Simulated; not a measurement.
# Magnetic orders of NiPtF₆

NiPtF₆ in the trigonal space group R3̄, a = 4.930 Å and c = 13.680 Å. Several collinear patterns were run to self-consistency, and a Heisenberg model was made from the exchange couplings of one of them. Level: PBEsol+U, with U = 7.8 eV on Ni d.

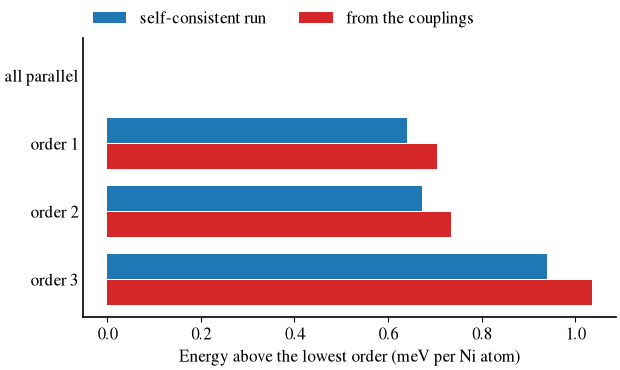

The table tells how many Ni neighbours at a given distance are antiparallel, for the strongest couplings that tell these orders apart (J in meV). Turning one neighbour from parallel to antiparallel adds 2J to the energy per atom.

| order | of 6 at 4.93 Å (J = 0.03) | of 6 at 5.38 Å (J = 0.06) | of 6 at 7.29 Å (J = 0.02) | self-consistent (meV) | from couplings (meV) |
| --- | --- | --- | --- | --- | --- |
| all parallel | 0 | 0 | 0 | 0.00 | 0.00 |
| order 1 | 4 | 4 | 0 | 0.64 | 0.71 |
| order 2 | 4 | 2 | 6 | 0.67 | 0.73 |
| order 3 | 0 | 6 | 6 | 0.94 | 1.03 |

Of the four collinear orders, the one with all moments parallel is lowest. Order 3 costs the most, 0.94 meV. Other patterns weren't tried. The couplings were taken from small rotations of the moments in the lowest state alone, yet they place the other orders to within 0.10 meV. This is the order of the calculation; it isn't set against experiment here.

Run times and hardware (PBEsol+U, spin-polarised, NiPtF6, cutoff 420 eV), all on 4 threads of Arm Neoverse V1, shared host:

| run | atoms | k-mesh | wall time |
| --- | --- | --- | --- |
| SCF | 8 | 8×8×8 | 77 s |
| SCF | 16 | 8×4×8 | 73 s |
| SCF | 16 | 4×8×8 | 26 s |
| SCF | 16 | 8×8×4 | 76 s |
| SCF, exchange couplings and bands, from a saved state | 8 | 8×8×8 | 9.3 min |

Each time is that of one step. Some steps read the files of earlier runs, which need not all be listed here.
